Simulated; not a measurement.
# Sc(100) seen layer by layer

A film of Sc (space group P6₃/mmc) with (100) faces, 10 atomic planes thick (a = 3.309 Å and b = 5.273 Å in the plane). The left map weighs each state by its share in the outer layers of one face and the vacuum above them, the right one by its share in a slice in the middle. Taken from a PBEsol calculation by the program (a plane-wave cutoff of 420 eV and 12 × 8 × 1 k-points). Zero is the Fermi level.

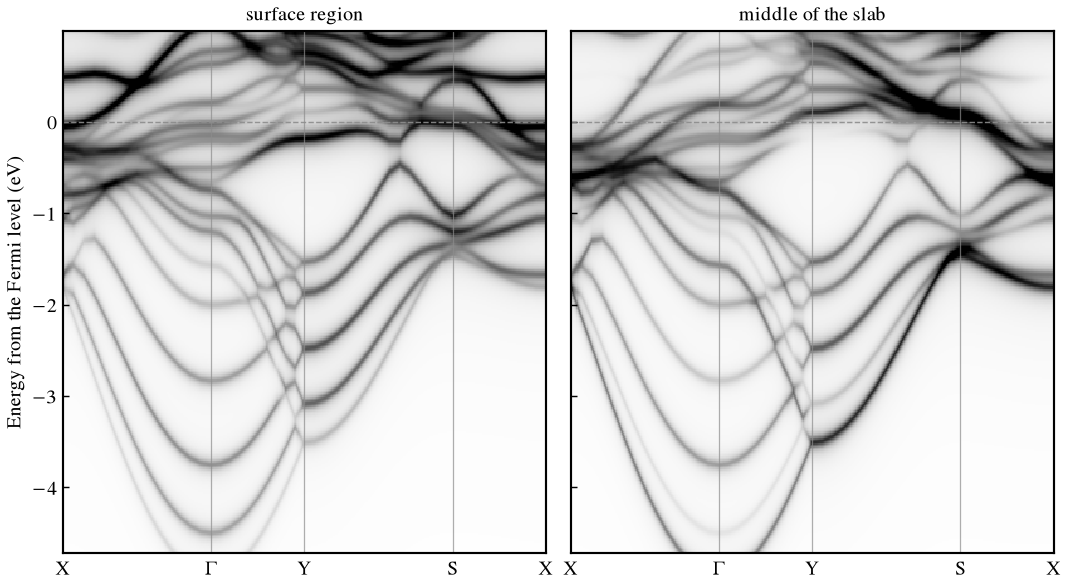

Of the levels at the labelled points, these lie mostly in the outer regions and hardly in the middle one:

| point | energy (eV) | weight in the two outer regions (%) | weight in the middle region (%) |
| --- | --- | --- | --- |
| Y | −0.18 | 93 | 0 |
| X | 0.49 | 92 | 1 |
| X | −0.05 | 95 | 4 |
| S | 0.57 | 77 | 10 |
| S | −1.03 | 72 | 9 |

That is how surface states and resonances show up in a slab. With only 10 planes, though, a film level with a node in the middle can look much the same. For comparison, half of all levels shown have more than 45 % of their weight in the outer regions and more than 21 % in the middle one. In a film of 10 planes other surface states can reach the middle too and so miss this list.

For this picture levels are drawn 100 meV wide (full width at half height), and joined by number between the computed points, so a crossing can look like a narrow gap; dark means much weight. Each panel has its own colour scale. Spin–orbit coupling is left out.

The run (SCF, states at listed k-points, fields at the nuclei and DOS, PBEsol, Sc, 10 atoms, k-mesh 12×8×1, cutoff 420 eV) took 1.9 min on 4 threads of Intel Xeon at 2.50GHz (Skylake/Cascade Lake), shared host.
